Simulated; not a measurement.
# SrCrO3 (Pm-3m): how robust is the cRPA U?

Aim: hold the target of a cRPA run on SrCrO3 (Pm-3m) and move one thing at a time.

Main program and level: unnamed code; constrained RPA on LDA, plane waves, PAW.

### 1. The starting structure

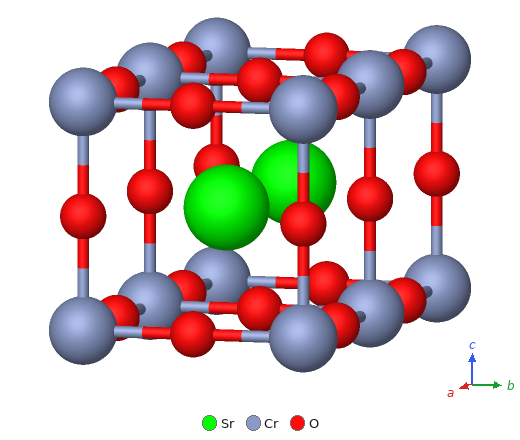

The starting structure, seen slightly off an axis (strontium green, chromium light blue, oxygen red). 2×1×1 cells are drawn. Some periodic images of atoms are drawn too.

The cell and positions are those that the Materials Project relaxed with its own functionals (PBE, PBE+U or r2SCAN), kept fixed. The program's search for lower electronic states was switched off, so nothing shows that the state found is the lowest. The default PAW set here is soft_2. Its files were made with PBE.

### 2. Base: Cr d, bands v1 to c4, 6×6×6 mesh, medium accuracy

Constrained RPA screens the interaction with every transition except those inside the target bands, which a later many-body model would treat itself.

Contents of input.yaml:

```yaml
crystal:
  lattice:
    - [-3.893204, 0.0, 0.0]
    - [0.0, 0.0, -3.893204]
    - [0.0, -3.893204, 0.0]
  atoms:
    - { symbol: Sr, position: [0.5, 0.5, 0.5] }
    - { symbol: Cr, position: [0.0, 0.0, 0.0] }
    - { symbol: O, position: [0.5, 0.0, 0.0] }
    - { symbol: O, position: [0.0, 0.5, 0.0] }
    - { symbol: O, position: [0.0, 0.0, 0.5] }
kpoints:
  mp_grid: { grid: [6, 6, 6] }
hamiltonian:
  xc: lda
scf:
  occupations: { method: gaussian, width: 0.08 }
  n_extra_bands: 19
  max_iter: 150
  lower_state_search: "off"
output:
  crpa:
    kmesh: [6, 6, 6]
    target_bands: [v1, c4]
    projections: [{ species: Cr, l: d, shell: 3 }]
  local_orbitals:
    kmesh: [6, 6, 6]
    orbitals: [{ species: Cr, l: d, shell: 3 }]
    window: { bands: [v1, c4] }
    seedname: lo
```

On the command line:

```
> dft run input.yaml --threads 4 --pin off --max-ram 14745MiB --backend cpu --events-out ev --progress --plain --runs-dir out
```

Numbers of over 12 decimals in the logs are rounded to 6 here.

What it wrote:

```text
scf.n_extra_bands = 19 over 21 filled bands (N_el = 42.0): the run solves 40 bands
Engine: dft, aarch64-unknown-linux-gnu
Pseudopotentials: kind: paw
Pseudopotential: Sr, paw, valence charge 10, recommended cutoff 420 eV (normal), Sr.paw
Pseudopotential: Cr, paw, valence charge 14, recommended cutoff 420 eV (normal), Cr.paw
Pseudopotential: O, paw, valence charge 6, recommended cutoff 420 eV (normal), O.paw
Functional definition: SPW92
  exchange = slater_x
  correlation = pw_c
Crystal: 5 atoms, lattice volume = 59.009 Å³
Basis set: ecut = 420 eV, 1189 PW (Γ)
Bands: 40, of which v1, the nominal top of the filled ones, is band 21 counted from 1 (20 counted from 0)
Symmetry: 48 space group operations
Space group: Pm-3m (ITA 221), of the structure as read, at distance tolerance 3.9e-5 Å
k-points: 20 of 216
Non-local potential: Sr, projectors of the file, l = 0: 3, l = 1: 2, l = 2: 2
Non-local potential: Cr, projectors of the file, l = 0: 3, l = 1: 2, l = 2: 3, l = 3: 1
Non-local potential: O, projectors of the file, l = 0: 2, l = 1: 2, l = 2: 1
PAW form: soft (Blöchl's): semilocal exchange-correlation on the pseudo side does not see the compensation charge
PAW frozen core: Sr, regenerated for the run's functional, and the local potential with it (the file was generated under x = pbe(κ = 0.804, μ = 0.219515), c = pbe(β = 0.066725))
PAW frozen core: Cr, regenerated for the run's functional, and the local potential with it (the file was generated under x = pbe(κ = 0.804, μ = 0.219515), c = pbe(β = 0.066725))
PAW frozen core: O, regenerated for the run's functional, and the local potential with it (the file was generated under x = pbe(κ = 0.804, μ = 0.219515), c = pbe(β = 0.066725))
PAW one-centre angular grid: Sr, 110 points (default); XC on 64 Gauss nodes
PAW one-centre angular grid: Cr, 590 points (default); XC on 64 Gauss nodes
PAW one-centre angular grid: O, 110 points (default); XC on 64 Gauss nodes
Initial density: superposition of atomic densities (neutral atoms: chi_scale 0, normalization atom), corrected by the library's trained network
Initial wavefunctions: pseudopotential atomic-orbital guess
Functional: x = slater, c = lda
SCF iter   1: F=—  HF=-8437.730016 eV  |F-HF|=—  |Δ(HF+E_count)|=         —  Δρ=1.98e-2  dr2=2.18e-1  ethr=1.77e-3  ⟨swp⟩=7.4  Hψ=3927  notcnv=0  defer=139
preconditioner: auto → Kerker (q_TF=auto, 2.578 Å⁻¹)  [metal: Δε(μ)=0.019 eV  Ē_g=18.361 eV  σ=0.080 eV  W_gap=0.13  n_scr=18 (ndim 8)  ℏωp=27.3 eV  f_vac=0.002  D(μ)=9.35/eV (n_scr^D=170)]
SCF iter   2: F=—  HF=-8437.696224 eV  |F-HF|=—  |Δ(HF+E_count)|=   3.38e-2  Δρ=1.09e-2  dr2=7.46e-2  ethr=5.18e-4  ⟨swp⟩=2.0  Hψ=1088  notcnv=0  defer=176
[...]
cRPA screening: q 2/216
cRPA screening: q 8/216 (q-point 3)
cRPA screening: q 14/216 (q-point 4)
cRPA screening: q 17/216 (q-point 8)
cRPA screening: q 29/216 (q-point 9)
cRPA screening: q 53/216 (q-point 10)
cRPA screening: q 65/216 (q-point 15)
cRPA screening: q 77/216 (q-point 16)
cRPA screening: q 89/216 (q-point 22)
[...]
cRPA screening: q 190/216 (q-point 87)
cRPA screening: q 198/216 (q-point 88)
cRPA screening: q 210/216 (q-point 94)
cRPA screening: q 216/216 (q-point 130)
SCF converged after 7 iterations
Free energy (F): -8437.681227 eV
Harris-Foulkes:  -8437.681228 eV  (|F-HF|=5.22e-8)
Internal energy: -8437.651483 eV  (E = F + TS)
E sigma→0 (E₀):  -8437.666355 eV
Entropy (-TS):   -0.029744 eV (-5.949 meV/atom)
Fermi energy:    11.015431 eV
--- Per-component energies (eV) ---
  E_band       = -298.176963
  E_kinetic    = 1102.639446
  E_local      = -3227.813060  (includes V_loc(G=0)·N_el)
  E_nonlocal   = 434.527652
  E_hartree    = 1197.899077
  E_xc         = -526.764077
  E_vxc        = -618.081198  (∫ρ·V_xc dr)
  E_paw        = -4174.091373  (= ΣΔE_a)
  E_vpaw       = -385.264758  (= ΣTr[D̂ρ^β])
  E_aug_tail   = 0.008082  (compensation charges beyond the density's cutoff)
  E_ewald      = -3245.007256
  E_core_change = 0.950025  (= ΣΔE_core)
  E_smearing   = -0.029744  (= −TS)
  E_closure    = 0.000000  (closes the sum)
  Σ components = -8437.681227   (vs F -8437.681227, Δ=0.00e0)
--- Band table (eV; the first three rows and the last of 20) ---
  k-point 0: bands = [... 17 lower, 8.9263, 8.9263, 8.9263, 9.6007, 9.6007, 9.6007, 11.2796, 11.2796, ... 15 higher]
  k-point 1: bands = [... 17 lower, 8.1552, 8.7158, 8.7158, 9.6197, 10.2616, 10.2616, 11.2829, 12.0743, ... 15 higher]
  k-point 2: bands = [... 17 lower, 7.5787, 8.5448, 8.5448, 9.6580, 11.0527, 11.0527, 11.2876, 13.0508, ... 15 higher]
  k-point 19: bands = [... 17 lower, 9.3670, 9.3670, 9.3670, 11.7671, 11.7671, 11.7671, 15.2578, 15.2578, ... 15 higher]
--- cRPA (band scheme, projected local orbitals): target bands 21..25 (1-based), 5 Wannier function(s), 6×6×6 mesh, 50 bands' worth read of 55 solved, ecut_chi 136.0 eV, v(q+G=0) probe_charge, pair densities all_electron ---
  bands read: the sum over 50 bands ends inside a degenerate multiplet in 13 slots, whose members it reads at an even weight; the widest, k=129: bands 49 to 51 (counted from 1) at 2/3 each
  χ-basis size per q: N_G = 203..228
  window electrons = 2.0000, filled by tetrahedron_uncorrected; constrained ε̄⁻¹(q = 0, 0) head = 0.155014; min gauge Gram eig = 0.5288
  Kanamori averages over each shell's own Wannier functions (sites counted from 0, functions from 1):
    Site 1, 3D, 5 of 5 d orbitals (Wannier functions 1, 2, 3, 4, 5; wannier90's mr 1, 2, 3, 4, 5):
      screened: U = 2.8572 eV, U' = 2.0441 eV, J = 0.3870 eV
      screened d-shell averages: U_bar = F0 = 2.2067 eV, J_bar = 0.5496 eV
      screened, to within: U = 5.6e-3 eV, U' = 5.5e-3 eV, J = 5.1e-4 eV
      screened d-shell averages, to within: U_bar = 4.6e-3 eV, J_bar = 7.4e-4 eV
      bare: V = 16.5944 eV, V' = 15.4337 eV, J = 0.5272 eV
      bare d-shell averages: V_bar = F0 = 15.6658 eV, J_bar = 0.7593 eV
  Hermiticity witness max|P − P†| over intra, direct and exchange elements: 7.11e-15 eV (screened), 1.78e-15 eV (bare)
  Reality witness max|Im| over intra, direct and exchange elements: 1.71e-19 eV (screened), 1.92e-18 eV (bare)
```

Wall time 4.7 min (4 threads of Arm Neoverse V1, shared host); peak memory 0.77 GiB.

Reading the cycles: dr2 is the Hartree energy of the density residual (eV), the measure of convergence; HF is the Harris–Foulkes estimate of the energy, which meets the free energy F at convergence.

This step gave:

* U: 2.857 eV
* U prime (inter-orbital): 2.044 eV
* J: 0.3870 eV
* bare V: 16.59 eV
* bare J: 0.5272 eV
* stated bound on U: 0.005524 eV
* U over bare V: 0.1722
* electrons in the window: 2.000
* head of the constrained inverse dielectric matrix: 0.1550
* least eigenvalue of the projection's overlap: 0.5288
* target functions: 5
* bands in the sums: 50
* r.m.s. miss of the model bands: 0.007270 eV
* width of the target bands: 5.657 eV
* weight of the projected orbitals in the window: 0.6950

On the Cr d shell, screening brings the on-site interaction from 16.6 eV down to U = 2.86 eV.

### 3. Changed: 4×4×4 mesh

input.yaml, as its differences from that of step 2:

```diff
@@ -22,9 +22,4 @@
   crpa:
-    kmesh: [6, 6, 6]
+    kmesh: [4, 4, 4]
     target_bands: [v1, c4]
     projections: [{ species: Cr, l: d, shell: 3 }]
-  local_orbitals:
-    kmesh: [6, 6, 6]
-    orbitals: [{ species: Cr, l: d, shell: 3 }]
-    window: { bands: [v1, c4] }
-    seedname: lo
```

What it wrote:

```text
[...]
Crystal: 5 atoms, lattice volume = 59.009 Å³
Basis set: ecut = 420 eV, 1189 PW (Γ)
Bands: 40, of which v1, the nominal top of the filled ones, is band 21 counted from 1 (20 counted from 0)
Symmetry: 48 space group operations
[...]
k-points: 20 of 216
[...]
SCF iter   1: F=—  HF=-8437.730016 eV  |F-HF|=—  |Δ(HF+E_count)|=         —  Δρ=1.98e-2  dr2=2.18e-1  ethr=1.77e-3  ⟨swp⟩=7.4  Hψ=3927  notcnv=0  defer=139
[...]
SCF iter   7: F=-8437.681227 eV  HF=-8437.681228 eV  |F-HF|=5.22e-8  |Δ(HF+E_count)|=   1.94e-7  Δρ=9.49e-6  dr2=6.82e-8  ethr=2.38e-10  ⟨swp⟩=10.0  Hψ=4076  notcnv=0
SCF 1 converged in 7 iterations: F = -8437.681227 eV  dr2 = 6.82e-8
[...]
NSCF: frozen V_eff on 10 k-points
[...]
cRPA screening: q 1/64
cRPA screening: q 2/64
cRPA screening: q 8/64 (q-point 3)
cRPA screening: q 11/64 (q-point 6)
cRPA screening: q 23/64 (q-point 7)
[...]
E sigma→0 (E₀):  -8437.666355 eV
Entropy (-TS):   -0.029744 eV (-5.949 meV/atom)
Fermi energy:    11.015431 eV
[...]
--- Band table (eV; the first three rows and the last of 20) ---
  k-point 0: bands = [... 17 lower, 8.9263, 8.9263, 8.9263, 9.6007, 9.6007, 9.6007, 11.2796, 11.2796, ... 15 higher]
  k-point 1: bands = [... 17 lower, 8.1552, 8.7158, 8.7158, 9.6197, 10.2616, 10.2616, 11.2829, 12.0743, ... 15 higher]
  k-point 2: bands = [... 17 lower, 7.5787, 8.5448, 8.5448, 9.6580, 11.0527, 11.0527, 11.2876, 13.0508, ... 15 higher]
  k-point 19: bands = [... 17 lower, 9.3670, 9.3670, 9.3670, 11.7671, 11.7671, 11.7671, 15.2578, 15.2578, ... 15 higher]
[...]
χ-basis size per q: N_G = 203..228
[...]
screened: U = 2.8666 eV, U' = 2.0455 eV, J = 0.3912 eV
      screened d-shell averages: U_bar = F0 = 2.2097 eV, J_bar = 0.5554 eV
      screened, to within: U = 5.4e-3 eV, U' = 5.4e-3 eV, J = 5.2e-4 eV
      screened d-shell averages, to within: U_bar = 4.5e-3 eV, J_bar = 7.6e-4 eV
      bare: V = 16.7178 eV, V' = 15.5497 eV, J = 0.5313 eV
      bare d-shell averages: V_bar = F0 = 15.7833 eV, J_bar = 0.7649 eV
[...]
[key lines of the parts left out:]
SCF converged after 7 iterations
Free energy (F): -8437.681227 eV
```

The job ended after 50 s (4 threads; peak memory 0.57 GiB).

Numbers from this step:

```yaml
u: 2.867 eV
u_prime_inter_orbital: 2.046 eV
j: 0.3912 eV
bare_v: 16.72 eV
bare_j: 0.5313 eV
stated_bound_on_u: 0.005395 eV
u_over_bare_v: 0.1715
electrons_in_the_window: 2.000
head_of_the_constrained_inverse_dielectric_matrix: 0.1409
least_eigenvalue_of_the_projection_s_overlap: 0.5288
target_functions: 5
bands_in_the_sums: 50
width_of_the_target_bands: 5.657 eV
weight_of_the_projected_orbitals_in_the_window: 0.6950
```

On the Cr d shell, screening brings the on-site interaction from 16.7 eV down to U = 2.87 eV.

### 4. Changed: 8×8×8 mesh

input.yaml, as its differences from that of step 3:

```diff
@@ -22,3 +22,3 @@
   crpa:
-    kmesh: [4, 4, 4]
+    kmesh: [8, 8, 8]
     target_bands: [v1, c4]
```

What it wrote:

```text
[...]
Crystal: 5 atoms, lattice volume = 59.009 Å³
Basis set: ecut = 420 eV, 1189 PW (Γ)
Bands: 40, of which v1, the nominal top of the filled ones, is band 21 counted from 1 (20 counted from 0)
Symmetry: 48 space group operations
[...]
k-points: 20 of 216
[...]
χ-basis size per q: N_G = 203..228
[...]
screened: U = 2.8475 eV, U' = 2.0355 eV, J = 0.3864 eV
      screened d-shell averages: U_bar = F0 = 2.1979 eV, J_bar = 0.5488 eV
      screened, to within: U = 5.6e-3 eV, U' = 5.6e-3 eV, J = 5.1e-4 eV
      screened d-shell averages, to within: U_bar = 4.7e-3 eV, J_bar = 7.4e-4 eV
      bare: V = 16.5744 eV, V' = 15.4147 eV, J = 0.5266 eV
      bare d-shell averages: V_bar = F0 = 15.6467 eV, J_bar = 0.7586 eV
[...]
[key lines of the parts left out:]
SCF converged after 7 iterations
Free energy (F): -8437.681227 eV
Fermi energy:    11.015431 eV
```

It took 22 min on 4 threads; peak memory 1.2 GiB; 86 min of CPU time.

Numbers from this step:

```
U                                                 : 2.848 eV
U prime (inter-orbital)                           : 2.036 eV
J                                                 : 0.3864 eV
bare V                                            : 16.57 eV
bare J                                            : 0.5266 eV
stated bound on U                                 : 0.005595 eV
U over bare V                                     : 0.1718
electrons in the window                           : 2.000
head of the constrained inverse dielectric matrix : 0.1557
least eigenvalue of the projection's overlap      : 0.5288
target functions                                  : 5
bands in the sums                                 : 50
width of the target bands                         : 5.657 eV
weight of the projected orbitals in the window    : 0.6950
```

On the Cr d shell, screening brings the on-site interaction from 16.6 eV down to U = 2.85 eV.

### 5. Changed: 2×2×2 mesh

input.yaml, as its differences from that of step 4:

```diff
@@ -22,3 +22,3 @@
   crpa:
-    kmesh: [8, 8, 8]
+    kmesh: [2, 2, 2]
     target_bands: [v1, c4]
```

What it wrote:

```text
[...]
Crystal: 5 atoms, lattice volume = 59.009 Å³
Basis set: ecut = 420 eV, 1189 PW (Γ)
Bands: 40, of which v1, the nominal top of the filled ones, is band 21 counted from 1 (20 counted from 0)
Symmetry: 48 space group operations
[...]
k-points: 20 of 216
[...]
χ-basis size per q: N_G = 203..228
[...]
screened: U = 3.3389 eV, U' = 2.4371 eV, J = 0.4331 eV
      screened d-shell averages: U_bar = F0 = 2.6174 eV, J_bar = 0.6134 eV
      screened, to within: U = 5.3e-3 eV, U' = 5.2e-3 eV, J = 6.0e-4 eV
      screened d-shell averages, to within: U_bar = 4.2e-3 eV, J_bar = 8.7e-4 eV
      bare: V = 17.8159 eV, V' = 16.5783 eV, J = 0.5717 eV
      bare d-shell averages: V_bar = F0 = 16.8258 eV, J_bar = 0.8193 eV
[...]
[key lines of the parts left out:]
SCF converged after 7 iterations
Free energy (F): -8437.681227 eV
Fermi energy:    11.015431 eV
```

Run time: 8.2 s. Hardware: 4 threads; peak memory 0.5 GiB.

This step gave:

| Item | Value |
| --- | --- |
| U | 3.339 eV |
| U prime (inter-orbital) | 2.437 eV |
| J | 0.4331 eV |
| bare V | 17.82 eV |
| bare J | 0.5717 eV |
| stated bound on U | 0.005221 eV |
| U over bare V | 0.1874 |
| electrons in the window | 2.000 |
| head of the constrained inverse dielectric matrix | 0.1173 |
| least eigenvalue of the projection's overlap | 0.5288 |
| target functions | 5 |
| bands in the sums | 50 |
| width of the target bands | 5.657 eV |
| weight of the projected orbitals in the window | 0.6950 |

On the Cr d shell, screening brings the on-site interaction from 17.8 eV down to U = 3.34 eV.

### 6. Changed: accuracy low

input.yaml, as its differences from that of step 5:

```diff
@@ -22,4 +22,5 @@
   crpa:
-    kmesh: [2, 2, 2]
+    kmesh: [6, 6, 6]
     target_bands: [v1, c4]
     projections: [{ species: Cr, l: d, shell: 3 }]
+    accuracy: low
```

What it wrote:

```text
[...]
Crystal: 5 atoms, lattice volume = 59.009 Å³
Basis set: ecut = 420 eV, 1189 PW (Γ)
Bands: 40, of which v1, the nominal top of the filled ones, is band 21 counted from 1 (20 counted from 0)
Symmetry: 48 space group operations
[...]
k-points: 20 of 216
[...]
χ-basis size per q: N_G = 203..228
[...]
screened: U = 2.8424 eV, U' = 2.0287 eV, J = 0.3866 eV
      screened d-shell averages: U_bar = F0 = 2.1915 eV, J_bar = 0.5493 eV
      screened, to within: U = 7.1e-2 eV, U' = 7.0e-2 eV, J = 5.7e-3 eV
      screened d-shell averages, to within: U_bar = 5.7e-2 eV, J_bar = 9.1e-3 eV
      bare: V = 16.5944 eV, V' = 15.4337 eV, J = 0.5272 eV
      bare d-shell averages: V_bar = F0 = 15.6658 eV, J_bar = 0.7593 eV
[...]
[key lines of the parts left out:]
SCF converged after 7 iterations
Free energy (F): -8437.681227 eV
Fermi energy:    11.015431 eV
```

Wall time 2.2 min (4 threads); peak memory 0.74 GiB.

Numbers from this step:

| Property | Result |
| --- | --- |
| U | 2.842 eV |
| U prime (inter-orbital) | 2.029 eV |
| J | 0.3866 eV |
| bare V | 16.59 eV |
| bare J | 0.5272 eV |
| stated bound on U | 0.07004 eV |
| U over bare V | 0.1713 |
| electrons in the window | 2.000 |
| head of the constrained inverse dielectric matrix | 0.1550 |
| least eigenvalue of the projection's overlap | 0.5288 |
| target functions | 5 |
| bands in the sums | 50 |
| width of the target bands | 5.657 eV |
| weight of the projected orbitals in the window | 0.6950 |

On the Cr d shell, screening brings the on-site interaction from 16.6 eV down to U = 2.84 eV.

### 7. Changed: sums over states

input.yaml, as its differences from that of step 6:

```diff
@@ -25,2 +25,4 @@
     projections: [{ species: Cr, l: d, shell: 3 }]
-    accuracy: low
+    accuracy: sum_over_states
+    n_empty_bands: 84
+    ecut_chi: 136
```

What it wrote:

```text
[...]
Crystal: 5 atoms, lattice volume = 59.009 Å³
Basis set: ecut = 420 eV, 1189 PW (Γ)
Bands: 40, of which v1, the nominal top of the filled ones, is band 21 counted from 1 (20 counted from 0)
Symmetry: 48 space group operations
[...]
k-points: 20 of 216
[...]
χ-basis size per q: N_G = 203..228
[...]
U and J over all bands: no bound (output.crpa.accuracy: sum_over_states); those below are of the sums over the bands read on the sphere of ecut_chi, with what the atoms add
[...]
screened: U = 2.9600 eV, U' = 2.0519 eV, J = 0.4355 eV
      screened d-shell averages: U_bar = F0 = 2.2335 eV, J_bar = 0.6171 eV
      bare: V = 16.5944 eV, V' = 15.4337 eV, J = 0.5272 eV
      bare d-shell averages: V_bar = F0 = 15.6658 eV, J_bar = 0.7593 eV
[...]
[key lines of the parts left out:]
SCF converged after 7 iterations
Free energy (F): -8437.681227 eV
Fermi energy:    11.015431 eV
```

Wall time 40 s (4 threads); peak memory 1 GiB.

This variant gives U = 2.96 eV against 2.86 eV. It is a finite sum over empty states with no bound on its error and stays out of the table below.

(Continued in part 2 of 2.)

[Paths, hosts, dates, memory and timing lines, banners, echoed tables and standing remarks are left out of the program output.]

[Logs are printed without paths, hosts, clocks, repeated set-up lines and the standing remarks that a program may print on its own settings, such as how far it seeks lower states.]

[Runs of the session that timed out or met a known fault of the program may be left out.]

[Hosts, paths, dates, database ids (printed as entryN), source tags and the programs' standing remarks are cut or masked in the printed files.]
